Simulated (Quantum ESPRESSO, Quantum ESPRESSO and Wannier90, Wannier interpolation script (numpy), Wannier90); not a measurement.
## FePt: Hall response under strain

Aim: follow the Hall conductivities of FePt as the cell is strained.

Method: PBE, plane waves, spinors with spin–orbit coupling; Wannier interpolation, in Quantum ESPRESSO and Wannier90.

## 1. The structure

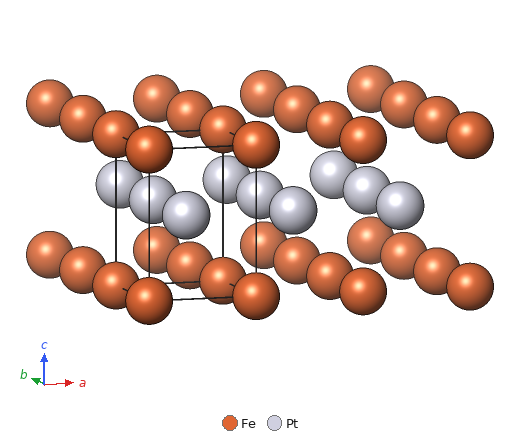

The cell as given, slightly off an axis (iron orange, platinum light grey). 3×3×1 cells are drawn. Some periodic images of atoms are drawn too.

The cell is taken from the Crystallography Open Database. 

## 2. SCF on spinors, Quantum ESPRESSO

Without spin–orbit coupling the anomalous Hall conductivity of a collinear magnet vanishes, so the run uses two-component states. It also sets the energy scale for the windows of the Wannier step. With the coupling on, the direction of the moments lowers the symmetry and decides which components may be finite.

Starting order: parallel moments, majority spin along (0.00, 0.00, 1.00).

File scf.in:

```
&control
  calculation = 'scf', prefix = 'w', outdir = './tmp', pseudo_dir = './pseudo'
/
&system
  ibrav = 0, nat = 2, ntyp = 2
  ecutwfc = 77
  occupations = 'smearing', smearing = 'fd', degauss = 0.003675
  nbnd = 55
  noncolin = .true., lspinorb = .true.
  starting_magnetization(1) = 0.262, angle1(1) = 0.0000, angle2(1) = 0.0000
/
&electrons
  conv_thr = 1e-09, mixing_beta = 0.4, mixing_mode = 'plain', electron_maxstep = 100
/
CELL_PARAMETERS angstrom
 2.72350000 0.00000000 0.00000000
 0.00000000 2.72350000 0.00000000
 0.00000000 0.00000000 3.72000000
ATOMIC_SPECIES
 Fe 1.0 Fe.upf
 Pt 1.0 Pt.upf
ATOMIC_POSITIONS crystal
 Fe 0.00000000 0.00000000 0.00000000
 Pt 0.50000000 0.50000000 0.50000000
K_POINTS automatic
 8 8 6 0 0 0
```

Started as:

```
OMP_NUM_THREADS=1 mpirun -n 4 pw.x -nk 4 -in scf.in > scf.out
```

Log:

```text
[excerpt: banner, timings and solver notes left out]
Program PWSCF v.7.5 starts
     bravais-lattice index     =            0
     lattice parameter (alat)  =       5.1467  a.u.
     unit-cell volume          =     186.2063 (a.u.)^3
     number of atoms/cell      =            2
     number of atomic types    =            2
     number of electrons       =        34.00
     number of Kohn-Sham states=           55
[...]
Called by *egterg:
     Called by h_psi:
                                        0.00s GPU  (     675 calls)
     General routines
     Parallel routines
=------------------------------------------------------------------------------=
   JOB DONE.
=------------------------------------------------------------------------------=
=------------------------------------------------------------------------------=
   JOB DONE.
=------------------------------------------------------------------------------=
[key lines of the parts left out:]
total magnetization       =     0.00    -0.00     3.36 Bohr mag/cell
!    total energy              =    -512.30973995 Ry
the Fermi energy is    20.6895 ev
convergence has been achieved in  12 iterations
```

Elapsed: 1.7 min, on 4 MPI ranks of Intel Xeon at 2.70GHz, shared host; 6.8 min of CPU time.

This step gave:

| Property | Result |
| --- | --- |
| Fermi energy | 20.69 eV |
| magnetization | 0, 0, 3.36 μB |
| absolute magnetization | 3.54 μB |

The run ends ferromagnetic, in the typed pattern.

## 3. States on the Wannier mesh

This interface needs every point of a uniform mesh, without symmetry, and many empty states for the outer window.

File nscf.in:

```
&control
  calculation = 'nscf', prefix = 'w', outdir = './tmp', pseudo_dir = './pseudo', verbosity = 'low'
/
&system
  ibrav = 0, nat = 2, ntyp = 2
  ecutwfc = 77
  occupations = 'smearing', smearing = 'fd', degauss = 0.003675
  nbnd = 90
  noncolin = .true., lspinorb = .true.
  starting_magnetization(1) = 0.262, angle1(1) = 0.0000, angle2(1) = 0.0000
  nosym = .true., noinv = .true.
/
&electrons
  conv_thr = 1e-09, mixing_beta = 0.4, mixing_mode = 'plain', electron_maxstep = 100, diago_full_acc = .true.
/
CELL_PARAMETERS angstrom
 2.72350000 0.00000000 0.00000000
 0.00000000 2.72350000 0.00000000
 0.00000000 0.00000000 3.72000000
ATOMIC_SPECIES
 Fe 1.0 Fe.upf
 Pt 1.0 Pt.upf
ATOMIC_POSITIONS crystal
 Fe 0.00000000 0.00000000 0.00000000
 Pt 0.50000000 0.50000000 0.50000000
K_POINTS crystal
100
 0.0000000000 0.0000000000 0.0000000000 0.01000000
 0.0000000000 0.0000000000 0.2500000000 0.01000000
 0.0000000000 0.0000000000 0.5000000000 0.01000000
 ... (the rest of the uniform mesh)
```

Started as:

```
OMP_NUM_THREADS=1 mpirun -n 4 pw.x -nk 4 -in nscf.in > nscf.out
```

Log:

```text
[excerpt: banner, timings and solver notes left out]
[banner, memory and clock lines left out]
     bravais-lattice index     =            0
     lattice parameter (alat)  =       5.1467  a.u.
     unit-cell volume          =     186.2063 (a.u.)^3
     number of atoms/cell      =            2
     number of atomic types    =            2
     number of electrons       =        34.00
     number of Kohn-Sham states=           90
     kinetic-energy cutoff     =      77.0000  Ry
     charge density cutoff     =     308.0000  Ry
[...]
new r_m :   0.4055 (alat units)  2.0870 (a.u.) for type    2
     The potential is recalculated from file :
     ./tmp/w.save/charge-density
     Starting wfcs are   40 randomized atomic wfcs +   50 random wfcs
     Band Structure Calculation
     End of band structure calculation
     Number of k-points >= 100: set verbosity='high' to print the bands.
     the Fermi energy is    20.7068 ev
     (compare with:    20.6895 eV, computed in scf)
     XML data file, pseudopotentials, collected wavefunctions
                                        0.00s GPU  (     868 calls)
                                        0.00s GPU  (     868 calls)
```

It took 2.7 min on 4 MPI ranks; 11 min of CPU time.

## 4. Overlaps, projections and spin matrices

Overlaps between neighbouring points give spreads and the position operator; the spin matrices serve the spin current.

File pw2wan.in:

```
&inputpp
  outdir = './tmp', prefix = 'w', seedname = 'w'
  write_mmn = .true., write_amn = .true., write_spn = .true., spn_formatted = .true.
/
```

Started as:

```
OMP_NUM_THREADS=1 mpirun -n 4 pw2wannier90.x -in pw2wan.in > pw2wannier90.out
```

Log:

```text
[excerpt: banner, timings and solver notes left out]
[banner, memory and clock lines left out]
     Reading nscf_save data
     ./tmp/w.save/
     IMPORTANT: XC functional enforced from input :
     Exchange-correlation= PBE
                           (   1   4   3   4   0   0   0)
     Any further DFT definition will be discarded
     Please, verify this is what you really want
     Reading collected, re-writing distributed wavefunctions
      Spin CASE ( non-collinear )
  Wannier mode is: standalone
  -----------------
  *** Reading nnkp
  -----------------
[...]
0.000000    0.000000    0.000000  1  1  1    1.000000
[... cut ...]
  *** Compute  A projections
  Number of local k points =      100
  AMN calculated
  ---------------
  *** Compute  M
  ---------------
  Number of local k points =      100
  MMN calculated
  ------------------
  *** Compute  Spin
  ------------------
  Number of local k points =      100
  SPIN calculated
  *** Orbital terms are not computed
  *** SHC terms are not computed
  ----------------
  *** Write bands
  ----------------
  *** Plot info is not printed
  *** Parity info is not printed
  ------------
  *** Stop pp
  ------------
     Internal routines:
     Internal routines:
```

It took 28 s on 4 MPI ranks.

## 5. Wannier90

The subspace is chosen for smoothness across the zone with the frozen states kept; with no localisation steps the functions are the projections of the trial orbitals on that subspace.

File w.win:

```
num_wann = 36
num_bands = 74
exclude_bands = 1-16
dis_win_max = 65.37
dis_froz_max = 23.69
dis_num_iter = 100
dis_conv_tol = 1e-7
dis_mix_ratio = 0.8
num_iter = 0
conv_tol = 1e-6
conv_window = 4
num_print_cycles = 50
guiding_centres = true
spinors = true
spn_formatted = true
write_u_matrices = true
begin projections
f=0.000000,0.000000,0.000000:s;p;d
f=0.500000,0.500000,0.500000:s;p;d
end projections
begin unit_cell_cart
ang
 2.72350000 0.00000000 0.00000000
 0.00000000 2.72350000 0.00000000
 0.00000000 0.00000000 3.72000000
end unit_cell_cart
begin atoms_frac
Fe 0.00000000 0.00000000 0.00000000
Pt 0.50000000 0.50000000 0.50000000
end atoms_frac
mp_grid = 5 5 4
begin kpoints
 0.0000000000 0.0000000000 0.0000000000
 0.0000000000 0.0000000000 0.2500000000
 0.0000000000 0.0000000000 0.5000000000
 ... (the rest of the uniform mesh)
end kpoints
```

Started as:

```
OMP_NUM_THREADS=1 mpirun -n 4 wannier90.x w > wannier90.out
```

Log:

```text
[excerpt: banners, tables of k-points and intermediate centres left out]
                                    SYSTEM
                                    ------
                              Lattice Vectors (Ang)
                    a_1     2.723500   0.000000   0.000000
                    a_2     0.000000   2.723500   0.000000
                    a_3     0.000000   0.000000   3.720000
                   Unit Cell Volume:      27.59292  (Ang^3)
                        Reciprocal-Space Vectors (Ang^-1)
                    b_1     2.307026   0.000000   0.000000
[...]
 All done: wannier90 exiting
```

This step gave:

```
gauge-invariant spread : 24.16 Å²
diagonal spread        : 4.97e-4 Å²
off-diagonal spread    : 18.69 Å²
total spread           : 42.85 Å²
```

Interpolated by postw90 (geninterp) along a path through the zone, the model misses the run's bands near the Fermi energy by 18 meV r.m.s. (131 meV at most).

## 6. Sums over the zone

The Berry curvature peaks sharply where spin–orbit coupling splits states near the Fermi energy, so the sum is repeated on finer meshes, and a temperature smooths the occupation step.

A script takes Wannier90's subspace and gauge as they are, with no iterations of its own, and reads the exact spin matrices. Pairs of states closer than 0.02 eV are damped in the spin and orbital sums (the key broadening serves the optics alone). Meshes are rounded to multiples of the Wannier mesh, and the results are averaged over the point group, which imposes its zeros and equalities. The key l_leaves_out drops the listed p shells from the orbital operator. Vectors are given as (σ_yz, σ_zx, σ_xy). The axis is that of the majority spin, which the programs print as a positive magnetization (up less down electrons); the magnetic moment of electrons points against their spin, so papers that count along it give the other sign.

File berry.in:

```
seed = w
model = wannier90
reduce_mesh = true
fermi_energy = 20.68950
temperature = 300
threads = 4
electrons = 18
moments = -0.000 -0.000 3.030  0.000 0.000 0.396
meshes = 30 30 24  60 60 48  90 90 72
outer_window = 10.87 65.37
frozen_window = 10.87 23.69
l_leaves_out = 2 5  # p shells of the metals
broadening = 0.2
plane = -0.5 -0.5 -0.0  1 0 0  0 1 0
plane_points = 61
node_window = 0.2
node_mesh = 14
```

Started as:

```
python berry.py berry.in
```

Log:

```text
Wannier interpolation of Berry-phase quantities

 bands 74, functions 36, k-points 100 (5 5 4), neighbours 6
 states in the outer window: 66 to 72; frozen: 20 to 24
 subspace: Omega_I = 24.1570 A^2 [...]; least singular value of the projections 1.56e-01; [...]; share on the trial orbitals 0.9885
 total spread 42.8497 A^2
   n      centre (A)                     spread (A^2)
   1    0.0000    0.0000    0.0000     1.5739
   2    0.0000    0.0000    0.0000     1.6370
   3    0.0000    0.0000    0.0000     1.6276
   4    0.0000    0.0000    0.0000     1.7115
   5    0.0000    0.0000    0.0000     1.5980
   6    0.0000    0.0000    0.0000     1.6614
[...]
sums are averaged over 16 operations of the point group (8 with time reversal)
 Fermi level of the model for 18 electrons at 300 K: 20.7547 eV (+65 meV from the typed one)
 model ready after 18 s

 anomalous Hall conductivity at the Fermi level (S/cm)
   mesh            T = 0: yz          zx          xy    |  T: yz          zx          xy       seconds   points summed
   30   30   24          0.0         0.0      -878.5  |         0.0         0.0      -836.1      26.7     21600
   60   60   48          0.0         0.0      -835.6  |         0.0         0.0      -802.9      23.2     19600
   90   90   72          0.0         0.0      -886.2  |         0.0         0.0      -841.5      66.3     55000
 mesh 30 30 24: spin Hall z:xy x:yz y:zx     356.4     902.3     300.9; orbital    1852.5    1219.3    1266.2; Nernst   0.000   0.000  -0.990
 mesh 60 60 48: spin Hall z:xy x:yz y:zx     341.8     947.9     300.1; orbital    1841.3    1232.4    1269.5; Nernst   0.000   0.000  -0.712
 mesh 90 90 72: spin Hall z:xy x:yz y:zx     343.3     930.8     289.4; orbital    1842.5    1238.7    1272.2; Nernst   0.000   0.000  -0.710
 largest part removed by the averaging on the shifted mesh 30 30 24 (noise of model and mesh): ahc 6, shc 47, ohc 19

 at the Fermi level, T = 300 K: states below 18.000, density of states 1.340 /eV a cell
 anomalous Nernst conductivity yz zx xy (A/(m K)):     0.000     0.000    -0.710
 plasma energies xx yy zz (eV):    6.468    6.468    5.540
 spin moment of the model (muB):    0.000    0.000    3.330
 orbital moment about the atoms (muB):   0.0000   0.0000   0.1445
 spin Hall conductivity ((hbar/e) S/cm); rows current, columns field
   x         0.0        0.0        0.0
             0.0        0.0      930.8
             0.0     -289.4        0.0
   y         0.0        0.0     -930.8
             0.0        0.0        0.0
           289.4        0.0        0.0
   z         0.0      343.3        0.0
          -343.3        0.0        0.0
             0.0        0.0        0.0
 orbital (atom-centred) Hall conductivity ((hbar/e) S/cm); rows current, columns field
   x         0.0        0.0        0.0
             0.0        0.0     1238.7
             0.0    -1272.2        0.0
   y         0.0        0.0    -1238.7
             0.0        0.0        0.0
          1272.2        0.0        0.0
   z         0.0     1842.5        0.0
         -1842.5        0.0        0.0
             0.0        0.0        0.0
[...]
curvature map on 61 x 61 points: largest |Omega| x y z (A^2)        0.0        0.0       20.4

 touching points of neighbouring bands within 0.2 eV: 9 found (4 s; the search isn't exhaustive)
    k (fractional)              lower band  E-EF (eV)  Chern number
  -0.2568  -0.2568  -0.1262       18       0.167 line or unresolved
   0.2568   0.2568   0.1262       18       0.167 line or unresolved
   0.2568   0.2568  -0.1262       18       0.167 line or unresolved
   0.2568  -0.2568   0.1262       18       0.167 line or unresolved
  -0.2568   0.2568   0.1262       18       0.167 line or unresolved
  -0.2568   0.2568  -0.1262       18       0.167 line or unresolved
   0.2568  -0.2568  -0.1262       18       0.167 line or unresolved
  -0.2568  -0.2568   0.1262       18       0.167 line or unresolved
   0.0000   0.0000  -0.2042       19       0.077       +1

 done after 145 s
```

It took 2.4 min on 4 threads; peak memory 0.45 GiB.

Counting electrons on the dense mesh moves the Fermi energy by +65 meV from the typed one; the mesh and smearing of the self-consistent run and the miss of the model all enter. All sums of the script use the moved value.

The model follows the run's bands within 1.5 eV of the Fermi energy to 18 meV r.m.s. and 131 meV at worst, inside the 50 and 400 meV that were set as limits.

On the meshes from coarse to fine the Hall conductivity along the spin axis at 300 K reads -836, -803 and -842 S/cm. The last step changes it by about 5 %.

On the meshes from coarse to fine the spin Hall component z:xy at 300 K reads 356, 342 and 343 (hbar/e) S/cm. The last step changes it by under 1 %, so at the Fermi energy the sum has settled for this model.

T = 300 K, mesh [90, 90, 72]. The anomalous Hall conductivity, xy by shift of the Fermi energy, zero at the neutral filling:

```csv
shift of the Fermi energy (eV),"anomalous Hall conductivity, xy (S/cm)"
-1.4,-1399
-1.2,-1440
-1.0,-1582
-0.8,-2021
-0.6,-2150
-0.4,-1260
-0.2,-1018
0.0,-841
0.2,-664
0.4,-338
0.6,108
0.8,-70.8
1.0,250
1.2,1075
1.4,1033
```

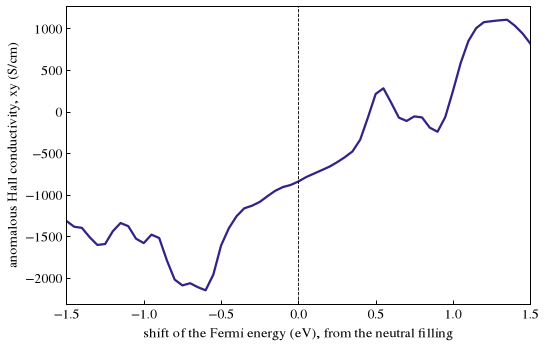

Anomalous Hall conductivity, xy against shift of the Fermi energy.

T = 300 K, mesh [90, 90, 72]. The spin Hall conductivity, z:xy by shift of the Fermi energy, zero at the neutral filling:

```
shift of the Fermi energy (eV)  spin Hall conductivity, z:xy ((hbar/e) S/cm)
                          -1.4                                           865
                          -1.2                                           733
                          -1.0                                           514
                          -0.8                                           473
                          -0.6                                           891
                          -0.4                                           672
                          -0.2                                           428
                           0.0                                           343
                           0.2                                           326
                           0.4                                           347
                           0.6                                           415
                           0.8                                           443
                           1.0                                           632
                           1.2                                           643
                           1.4                                           693
```

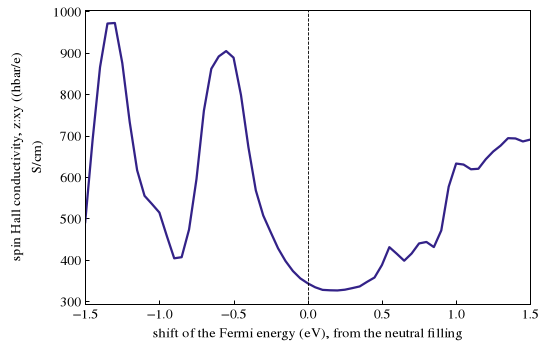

Spin Hall conductivity, z:xy, plotted against shift of the Fermi energy.

## 7. Self-consistent run, Quantum ESPRESSO

The cell is changed (axial strain +0.040, counted from the unstrained cell), and the chain is run anew.

Starting order: parallel moments, majority spin along (0.00, 0.00, 1.00).

The cell differs from the one that the last finished run ended in (a 2.724 → 2.671 Å, b 2.724 → 2.671 Å, c 3.720 → 3.869 Å).

Changes to scf.in since step 2:

```diff
@@ -15,5 +15,5 @@
 CELL_PARAMETERS angstrom
- 2.72350000 0.00000000 0.00000000
- 0.00000000 2.72350000 0.00000000
- 0.00000000 0.00000000 3.72000000
+ 2.67061147 0.00000000 0.00000000
+ 0.00000000 2.67061147 0.00000000
+ 0.00000000 0.00000000 3.86880000
 ATOMIC_SPECIES
```

Started as:

```
OMP_NUM_THREADS=1 mpirun -n 4 pw.x -nk 4 -in scf.in > scf.out
```

Log:

```text
[excerpt: banner, timings and solver notes left out]
[banner, memory and clock lines left out]
     bravais-lattice index     =            0
     lattice parameter (alat)  =       5.0467  a.u.
     unit-cell volume          =     186.2063 (a.u.)^3
     number of atoms/cell      =            2
     number of atomic types    =            2
     number of electrons       =        34.00
[...]
xc contribution           =     -83.31225447 Ry
     ewald contribution        =    -368.94749787 Ry
     total magnetization       =     0.00     0.00     3.29 Bohr mag/cell
     absolute magnetization    =     3.48 Bohr mag/cell
     convergence has been achieved in  12 iterations
     XML data file, charge density, pseudopotentials, collected wavefunctions
                                        0.00s GPU  (     671 calls)
                                        0.00s GPU  (     671 calls)
[key lines of the parts left out:]
!    total energy              =    -512.30783564 Ry
the Fermi energy is    20.6693 ev
```

It took 71 s on 4 MPI ranks; 4.6 min of CPU time.

Numbers from this step:

```
Fermi energy           : 20.67 eV
magnetization          : 0, 0, 3.29 μB
absolute magnetization : 3.48 μB
```

The run ends ferromagnetic, in the typed pattern.

(Continued in part 2 of 2.)

[Logs and program files are shortened in this print: banners, set-up blocks, solver, clock and traceback lines can be left out without a mark of their own.]

[Logs are printed without paths, hosts, clocks, repeated set-up lines and the standing remarks that a program may print on its own settings, such as how far it seeks lower states.]

[Hosts, paths, dates, database ids (printed as entryN), source tags and the programs' standing remarks are cut or masked in the printed files.]

[Where a cell is said to come from a database of computed structures, the database is the Materials Project.]

[Lattice constants of own cells that a recipe calls measured were typed without a cited source.]
